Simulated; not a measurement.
# Angle-resolved view of bilayer GaSe

Wanted: the bands by layer, the work function or ionisation potential, and valence spectra of bilayer GaSe.

What experiments report for this system:
- Band energy, valence band maximum against Fermi level, 3 tetralayers: -1.3 eV (ARPES, 60 eV photons; MBE grown on bilayer graphene; 300 K; relative to Fermi level, so depends on doping and band alignment with the graphene substrate). “Tunable Quasiparticle Band Gap in Few Layer GaSe/graphene Van der Waals Heterostructures”, 2017, arxiv:1707.01288.

Main program and level: unnamed code; DFT, PBEsol, plane-wave PAW, default files, scalar-relativistic, in the first sound run; inputs show where later runs differ.

The database entry behind the starting cell differs from later determinations by our own check (a about 0.4 % short), so it need not match the best structure at ambient conditions.

### Step 1. Starting point

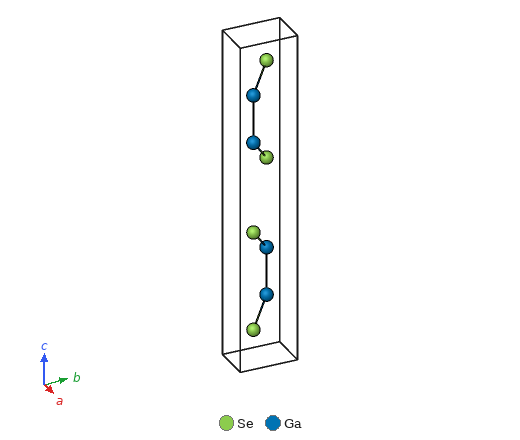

Start, viewed slightly off an axis; selenium green, gallium blue.

### Step 2. The crystal that the slab is cut from

The crystal itself, as given and without relaxation, is the reference for what the surface changes.

Contents of input.yaml:

```yaml
crystal:
  lattice:
    - [3.742, 0.0, 0.0]
    - [-1.871, 3.240667061, 0.0]
    - [0.0, 0.0, 15.919]
  atoms:
    - { symbol: Se, position: [0.6666666667, 0.3333333333, 0.4] }
    - { symbol: Se, position: [0.3333333333, 0.6666666667, 0.9] }
    - { symbol: Se, position: [0.6666666667, 0.3333333333, 0.1] }
    - { symbol: Se, position: [0.3333333333, 0.6666666667, 0.6] }
    - { symbol: Ga, position: [0.6666666667, 0.3333333333, 0.823] }
    - { symbol: Ga, position: [0.3333333333, 0.6666666667, 0.323] }
    - { symbol: Ga, position: [0.6666666667, 0.3333333333, 0.677] }
    - { symbol: Ga, position: [0.3333333333, 0.6666666667, 0.177] }
kpoints:
  mp_grid: { grid: [12, 12, 2] }
scf:
  occupations: { method: fermi_dirac, width: 0.02 }
  n_extra_bands: 12
hamiltonian:
  xc: pbesol
  pseudopotentials: { kind: paw }
output:
  forces: true
  stress: true
  efg: { contact_densities: true }
  dos:
    projected: true
    de: 0.05
    e_range: [-30, 12]
    nscf_kmesh: { grid: [12, 12, 4] }
```

Started as:

```console
$ dft run input.yaml --threads 4 --pin off --max-ram 12288MiB --backend cpu --events-out ev --progress --plain --runs-dir out
```

Numbers of over 12 decimals in the logs are rounded to 6 here.

Output:

```text
scf.n_extra_bands = 12 over 58 filled bands (N_el = 116.0): the run solves 70 bands
Engine: dft, x86_64-unknown-linux-gnu
Pseudopotentials: kind: paw
Pseudopotential: Se, paw, valence charge 16, recommended cutoff 420 eV (normal), Se.paw
Pseudopotential: Ga, paw, valence charge 13, recommended cutoff 420 eV (normal), Ga.paw
Functional definition: PBEsol
  exchange = pbesol_x
  correlation = pbesol_c
Crystal: 8 atoms, lattice volume = 193.043 Å³
Basis set: ecut = 420 eV, 3797 PW (Γ), exchange–correlation on 54×54×216 points (8 copies of the dense FFT grid, shifted against one another)
Bands: 70, of which v1, the nominal top of the filled ones, is band 58 counted from 1 (57 counted from 0)
Symmetry: 24 space group operations
Space group: P63/mmc (ITA 194), of the structure as read, at distance tolerance 5.8e-5 Å
k-points: 38 of 288
Non-local potential: Se, projectors of the file, l = 0: 2, l = 1: 2, l = 2: 3, l = 3: 1
Non-local potential: Ga, projectors of the file, l = 0: 2, l = 1: 2, l = 2: 3, l = 3: 1
PAW form: soft (Blöchl's): semilocal exchange-correlation on the pseudo side does not see the compensation charge
PAW frozen core: Se, regenerated for the run's functional, and the local potential with it (the file was generated under x = pbe(κ = 0.804, μ = 0.219515), c = pbe(β = 0.066725))
PAW frozen core: Ga, regenerated for the run's functional, and the local potential with it (the file was generated under x = pbe(κ = 0.804, μ = 0.219515), c = pbe(β = 0.066725))
PAW one-centre angular grid: Se, 590 points (default); XC on 64 Gauss nodes
PAW one-centre angular grid: Ga, 590 points (default); XC on 64 Gauss nodes
Initial density: superposition of atomic densities (neutral atoms: chi_scale 0, normalization atom), corrected by the library's trained network
Initial wavefunctions: pseudopotential atomic-orbital guess
Functional: x = pbesol(κ = 0.804, μ = 0.123457), c = pbesol(β = 0.046)
SCF iter   1: F=—  HF=-36673.960513 eV  |F-HF|=—  |Δ(HF+E_count)|=         —  Δρ=3.00e-3  dr2=1.95e-2  ethr=1.77e-3  ⟨swp⟩=6.0  Hψ=9476  notcnv=0  defer=4
preconditioner: auto → Resta (q_TF=auto, 2.506 Å⁻¹)  ε∞=3.6  [insulator: Δε(μ)=1.107 eV  Ē_g=14.557 eV  σ=0.020 eV  W_gap=1.00  n_scr=66 (ndim 8)  ℏωp=23.3 eV  f_vac=0.088  D(μ)=0.00/eV (n_scr^D=0)  ε∞_Penn≈3.6]
SCF iter   2: F=—  HF=-36673.955415 eV  |F-HF|=—  |Δ(HF+E_count)|=   5.10e-3  Δρ=1.27e-3  dr2=3.43e-3  ethr=1.68e-5  ⟨swp⟩=2.0  Hψ=4718  notcnv=0  defer=260
SCF iter   3: F=—  HF=-36673.955227 eV  |F-HF|=—  |Δ(HF+E_count)|=   1.88e-4  Δρ=5.94e-4  dr2=7.68e-4  ethr=2.96e-6  ⟨swp⟩=2.9  Hψ=4098  notcnv=0  defer=260
SCF iter   4: F=—  HF=-36673.955272 eV  |F-HF|=—  |Δ(HF+E_count)|=   4.43e-5  Δρ=2.00e-4  dr2=1.06e-4  ethr=6.62e-7  ⟨swp⟩=2.0  Hψ=3844  notcnv=0  defer=260
SCF iter   5: F=—  HF=-36673.955265 eV  |F-HF|=—  |Δ(HF+E_count)|=   6.95e-6  Δρ=8.08e-5  dr2=1.33e-5  ethr=9.11e-8  ⟨swp⟩=2.0  Hψ=3844  notcnv=0  defer=260
SCF iter   6: F=—  HF=-36673.955323 eV  |F-HF|=—  |Δ(HF+E_count)|=   5.81e-5  Δρ=1.43e-5  dr2=4.46e-7  ethr=1.15e-8  ⟨swp⟩=2.5  Hψ=4109  notcnv=0  defer=260
SCF iter   7: F=-36673.955323 eV  HF=-36673.955323 eV  |F-HF|=2.52e-8  |Δ(HF+E_count)|=   7.09e-7  Δρ=3.51e-6  dr2=3.44e-8  ethr=8.62e-11  ⟨swp⟩=9.1  Hψ=12441  notcnv=0
SCF 1 converged in 7 iterations: F = -36673.955323 eV  dr2 = 3.44e-8
  greatest PAW one-centre occupation: 1.000 electrons in one spin orbital (limit 2), on the Se atom at site 2 (counted from 0), in its partial waves of l = 2
NSCF: frozen V_eff on 57 k-points
SCF converged after 7 iterations
Free energy (F): -36673.955323 eV
Harris-Foulkes:  -36673.955323 eV  (|F-HF|=2.52e-8)
Internal energy: -36673.955323 eV  (E = F + TS)
E sigma→0 (E₀):  -36673.955323 eV
Fermi energy:    7.844918 eV
--- Per-component energies (eV) ---
  E_band       = -1859.996887
  E_kinetic    = 936.266651
  E_local      = -18721.179906  (includes V_loc(G=0)·N_el)
  E_nonlocal   = -668.320856
  E_hartree    = 8993.700149
  E_xc         = -687.235799
  E_vxc        = -624.364716  (∫ρ·V_xc dr)
  E_paw        = -15266.927831  (= ΣΔE_a)
  E_vpaw       = -769.792049  (= ΣTr[D̂ρ^β])
  E_aug_tail   = -0.002860  (compensation charges beyond the density's cutoff)
  E_ewald      = -11267.740585
  E_core_change = 7.485713  (= ΣΔE_core)
  E_smearing   = -0.000000  (= −TS)
  E_closure    = 0.000000  (closes the sum)
  Σ components = -36673.955323   (vs F -36673.955323, Δ=0.00e0)
--- Forces (eV/Å), atoms counted from 1 ---
  atom   1  Se     0.00000000    -0.00000000    -0.41342010
  atom   2  Se     0.00000000     0.00000000    -0.41342010
  atom   3  Se     0.00000000    -0.00000000     0.41342010
  atom   4  Se     0.00000000     0.00000000     0.41342010
  atom   5  Ga     0.00000000    -0.00000000     1.23553434
  atom   6  Ga     0.00000000     0.00000000     1.23553434
  atom   7  Ga    -0.00000000    -0.00000000    -1.23553434
  atom   8  Ga     0.00000000     0.00000000    -1.23553434
  max |Σ_I F_I| component: 2.22e-16 eV/Å
--- Stress (GPa, compression-positive) ---
       -0.921652       0.000000       0.000000
        0.000000      -0.921652       0.000000
        0.000000       0.000000       2.063746
  P = ⅓ Tr σ = 0.0735 GPa (0.735 kbar)
--- PAW observables at the nuclei: V_zz in 10²¹ V/m², potentials from the cell's mean, atoms counted from 1 ---
  atom   1  Se V_zz =    -7.104531   η = 0.0000   by run symmetry: allowed
            electrostatic potential = -4709.093821 V   contact ρ = 262403.192564 e/Å³
  atom   2  Se V_zz =    -7.104531   η = 0.0000   by run symmetry: allowed
            electrostatic potential = -4709.093821 V   contact ρ = 262403.192564 e/Å³
  atom   3  Se V_zz =    -7.104531   η = 0.0000   by run symmetry: allowed
            electrostatic potential = -4709.093821 V   contact ρ = 262403.192564 e/Å³
  atom   4  Se V_zz =    -7.104531   η = 0.0000   by run symmetry: allowed
            electrostatic potential = -4709.093821 V   contact ρ = 262403.192564 e/Å³
  atom   5  Ga V_zz =    -9.351289   η = 0.0000   by run symmetry: allowed
            electrostatic potential = -4129.671136 V   contact ρ = 187052.845955 e/Å³
  atom   6  Ga V_zz =    -9.351289   η = 0.0000   by run symmetry: allowed
            electrostatic potential = -4129.671136 V   contact ρ = 187052.845955 e/Å³
  atom   7  Ga V_zz =    -9.351289   η = 0.0000   by run symmetry: allowed
            electrostatic potential = -4129.671136 V   contact ρ = 187052.845955 e/Å³
  atom   8  Ga V_zz =    -9.351289   η = 0.0000   by run symmetry: allowed
            electrostatic potential = -4129.671136 V   contact ρ = 187052.845955 e/Å³
--- Band table (eV; the first three rows and the last of 38) ---
  k-point 0: bands = [... 54 lower, 6.2378, 6.3803, 6.3803, 7.2891, 8.4005, 9.4487, 9.6975, 9.7753, ... 8 higher]
  k-point 1: bands = [... 54 lower, 6.3364, 6.3364, 6.3926, 6.3926, 9.0570, 9.0570, 9.7340, 9.7340, ... 8 higher]
  k-point 2: bands = [... 54 lower, 6.1103, 6.1234, 6.2816, 7.2210, 8.9985, 9.7920, 10.1113, 10.2217, ... 8 higher]
  k-point 37: bands = [... 54 lower, 4.5633, 4.5633, 5.3778, 5.3778, 8.8079, 8.8079, 9.8815, 9.8815, ... 8 higher]
```

Elapsed: 15 s, on 4 threads of Intel Xeon Platinum 8175M at 2.50GHz (Skylake/Cascade Lake), shared host; peak memory 0.91 GiB.

This step gave:

```yaml
free_energy: -36673.9553 eV
fermi_energy: 7.845 eV
symmetry_operations: 24
pressure: 0.07348 GPa
gap_on_the_k_mesh: 1.111 eV
zero_of_energy: valence-band maximum
share_of_occupied_states_in_no_projected_shell: 0.0028 of the occupied states in the window
```

The DOS has structure finer than the step of the table below, so its rows give means over 1 eV, whole bins alone (the curve runs from -16.7 to 5.33 eV). Peaks (eV: height): total -15.2: 67.5, -15.0: 90.1, -14.6: 35.0, -2.1: 10.9; Se 4p -7.4: 2.56, -6.2: 2.94, -4.2: 3.99, -2.1: 8.17; Ga 4p -4.2: 2.29, 1.9: 2.49, 3.8: 4.13, 4.5: 4.86; Se 4s -15.1: 2.37, -12.5: 7.68, -7.0: 1.10; Ga 4s -7.4: 5.31, -7.0: 3.88, -6.2: 2.02, 2.5: 2.33.

DOS against E, zero at the valence-band maximum; means over each step; values in states/eV/cell:

| E (eV) | total | Se 4p | Ga 4p | Se 4s | Ga 4s | Ga 3d |
| --- | --- | --- | --- | --- | --- | --- |
| -16 | 0 | 0 | 0 | 0 | 0 | 0 |
| -15 | 39.5 | 0.0972 | 0.134 | 0.585 | 0.0577 | 38.6 |
| -14 | 1.66 | 0.0186 | 0.156 | 0.696 | 0.182 | 0.605 |
| -13 | 5.41 | 0.0666 | 0.856 | 3.66 | 0.325 | 0.492 |
| -12 | 1.47 | 0.00531 | 0.200 | 1.09 | 0.0216 | 0.147 |
| -11 | 0 | 0 | 0 | 0 | 0 | 0 |
| -10 | 0 | 0 | 0 | 0 | 0 | 0 |
| -9 | 0 | 0 | 0 | 0 | 0 | 0 |
| -8 | 0.143 | 0.0458 | 0.00769 | 0.00265 | 0.0853 | 8.1e-4 |
| -7 | 3.86 | 0.932 | 0.499 | 0.314 | 2.07 | 0.0206 |
| -6 | 2.31 | 1.14 | 0.339 | 0.0727 | 0.737 | 0.00611 |
| -5 | 1.22 | 0.629 | 0.106 | 0.120 | 0.353 | 0.00507 |
| -4 | 4.33 | 2.59 | 1.30 | 0.130 | 0.267 | 0.0149 |
| -3 | 5.61 | 3.98 | 1.32 | 0.0824 | 0.164 | 0.0256 |
| -2 | 7.75 | 5.63 | 1.69 | 0.117 | 0.215 | 0.0363 |
| -1 | 2.58 | 1.88 | 0.520 | 0.0296 | 0.100 | 0.0126 |
| 0 | 0.198 | 0.142 | 0.0385 | 0.00354 | 0.00969 | 8.9e-4 |
| 1 | 0.332 | 0.102 | 0.134 | 0.0214 | 0.0496 | 0.00114 |
| 2 | 4.87 | 1.67 | 1.70 | 0.219 | 0.954 | 0.0140 |
| 3 | 3.25 | 1.08 | 0.845 | 0.123 | 0.985 | 0.00419 |
| 4 | 5.98 | 1.12 | 3.43 | 0.224 | 0.308 | 0.00912 |

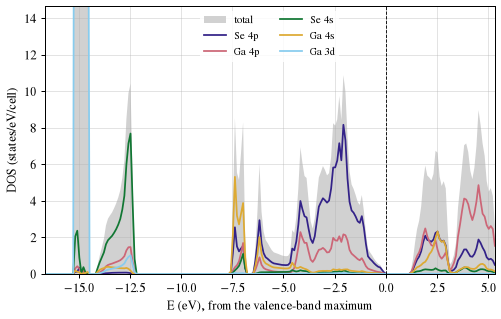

DOS, plotted against E. The peaks of deep states run off the scale.

Simulated valence spectra by photon energy, shown to 13 eV, since a deeper line would dwarf them at some energies; the 100 % can be that line's tail at the edge; this run's widths, added to any smearing of the DOS itself: Gaussian 0.6 eV, Lorentzian 0.1 eV plus 0.08 an eV of depth. The intensity by binding energy, zero at the valence-band maximum; values in % of the maximum within 13 eV:

| binding energy (eV) | 21.2 eV | 150 eV | 1486.7 eV | 5414.7 eV |
| --- | --- | --- | --- | --- |
| -1 | 1.23 | 1.44 | 1.91 | 1.49 |
| 0 | 5.04 | 2.06 | 4.98 | 4.62 |
| 1 | 37.0 | 5.86 | 29.3 | 29.3 |
| 2 | 95.4 | 12.6 | 73.5 | 73.9 |
| 3 | 68.5 | 10.1 | 54.1 | 54.5 |
| 4 | 45.3 | 8.37 | 40.0 | 42.6 |
| 5 | 16.4 | 6.06 | 20.1 | 24.5 |
| 6 | 18.0 | 7.50 | 24.7 | 31.5 |
| 7 | 14.5 | 10.0 | 32.2 | 47.4 |
| 8 | 4.88 | 8.46 | 14.1 | 16.9 |
| 9 | 1.29 | 9.92 | 9.21 | 7.14 |
| 10 | 0.677 | 14.2 | 12.0 | 8.40 |
| 11 | 0.438 | 23.1 | 20.4 | 16.3 |
| 12 | - | 47.0 | 51.4 | 55.8 |

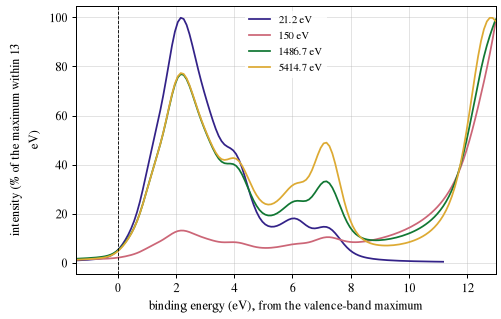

Intensity against binding energy.

The spectra weight each projected shell by its atomic cross section (Dirac–Hartree–Slater) and angular factor, for unpolarised light with the analyser at 60° from the beam. Broadening, on top of any smearing of the DOS itself: a Gaussian of 0.6 eV and a Lorentzian of 0.1 eV plus 0.08 times the binding energy (full widths), Fermi edge at 300 K. Curves are cut 10 eV under the photon energy, above any shell that the free atom's threshold puts out of reach, or at the lower edge of the window: 11.2 eV at 21.2 eV, 16.7 eV at 150 eV, 16.7 eV at 1486.7 eV and 16.7 eV at 5414.7 eV. Dipole terms alone, which is rough above 3 keV; no background, satellites or final-state effects.

Share of each shell in the spectrum's area (%), by photon energy:

| shell | 21.2 eV | 150 eV | 1486.7 eV | 5414.7 eV |
| --- | --- | --- | --- | --- |
| Se 4s | 0.0 | 1.3 | 9.5 | 34.6 |
| Se 4p | 94.3 | 1.6 | 14.8 | 25.2 |
| Ga 4s | 0.1 | 0.5 | 3.4 | 11.7 |
| Ga 4p | 5.6 | 0.2 | 1.9 | 2.8 |
| Ga 3d | 0.0 | 96.5 | 70.4 | 25.6 |

[end of part 1 of 3]

[Logs are printed without paths, hosts, clocks, repeated set-up lines and the standing remarks that a program may print on its own settings, such as how far it seeks lower states.]

[Hosts, paths, dates, database ids (printed as entryN), source tags and the programs' standing remarks are cut or masked in the printed files.]

[Maps of the electrostatic potential energy from the program leave out the sawtooth potential of an applied field or a dipole correction, so their vacuum need not be flat; work functions include it.]
